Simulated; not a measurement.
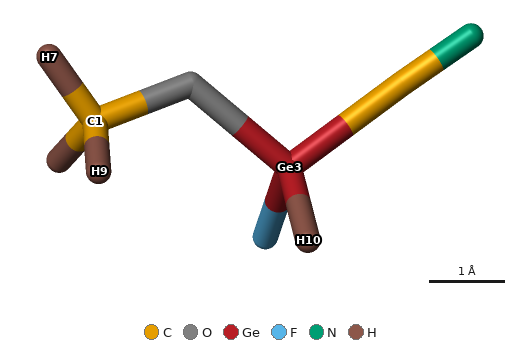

The input geometry (stick view, seen at a tilt; atoms are numbered from 1 in the order of the input). Sticks mark near contacts.

## Run report: C2H4FGeNO, single-point calculation

C2H4FGeNO, SMILES C[O][GeH]([F])[C]#N, computed with RKS PBE-d3bj/cc-pVTZ-DK.

The geometry comes from this level: PBE0-D4/def2-TZVP.

**Input**
```yaml
crystal:
  periodic: [false, false, false]
  atoms:
    - {symbol: C, position_ang: [0.376774, -1.730111, 0.231611]}
    - {symbol: O, position_ang: [-0.094659, -0.465586, 0.666900]}
    - {symbol: Ge, position_ang: [-0.044433, 0.903699, -0.410288]}
    - {symbol: F, position_ang: [-1.168618, 0.655849, -1.696358]}
    - {symbol: C, position_ang: [-0.720659, 2.364749, 0.620470]}
    - {symbol: N, position_ang: [-1.087511, 3.271513, 1.225906]}
    - {symbol: H, position_ang: [0.403903, -2.383496, 1.104182]}
    - {symbol: H, position_ang: [-0.291358, -2.167830, -0.515679]}
    - {symbol: H, position_ang: [1.388642, -1.670473, -0.186312]}
    - {symbol: H, position_ang: [1.321017, 1.170587, -1.037531]}
basis:
  gaussian: {orbitals: cc-pVTZ-DK, final_grid: {core_spheres: 20, valence_spheres: 16, degree: 47}}
hamiltonian: {xc: {name: PBE}, dispersion: d3bj}
```

Machine: 4 threads of Intel Xeon @ 2.80GHz, 23 GiB of memory available, shared host.

Launched with:
```bash
dft run in.yaml --threads 4 --pin off --events-out ev --progress --plain --max-ram 10444MiB
```

**Log**
```
Functional definition: PBE
  name "PBE"
  cite "Perdew, Burke & Ernzerhof, Phys. Rev. Lett. 77, 3865 (1996) doi:10.1103/PhysRevLett.77.3865"
  parent pbe
  parameter kappa = 0.804
  parameter beta = 0.06672455060314922
  exchange = pbe_x(kappa = kappa, mu = beta*pi^2/3)
  correlation = pbe_c(beta = beta)
1434 factors; their error is unknown
mean field evaluation 1: about -65483.5448 eV, gradient 8.6e1 eV
mean field evaluation 2: about -65422.2516 eV, gradient 1.9e2 eV
mean field evaluation 4: about -65495.9233 eV, gradient 2.3e1 eV
mean field evaluation 8: about -65496.9438 eV, gradient 3.7e-1 eV
mean field evaluation 16: about -65496.9035 eV, gradient 2.8e-4 eV
mean field -65496.90353595 eV, -2406.9668095504 hartree, gradient 4.3e-5 eV, S^2 0.000000; 0 other end points of the search recorded, 0 dependent functions left out
reference -65496.90357716 eV, -2406.9668110648 hartree; 36, 36 occupied and 213, 213 virtual orbitals, 1434 factors
Total energy: -65497.09624245 eV, -2406.9738913838 hartree
Relativity: scalar
```

**Results in brief**

- outcome: converged
- total energy: −65497.0962 eV
- mean-field energy: −65496.9036 eV
- dispersion energy: −0.1927 eV
- SCF solution under orbital rotations: stable
- wall time: 3.3 s (CPU time 11 s)
- peak memory: 0.37 GiB
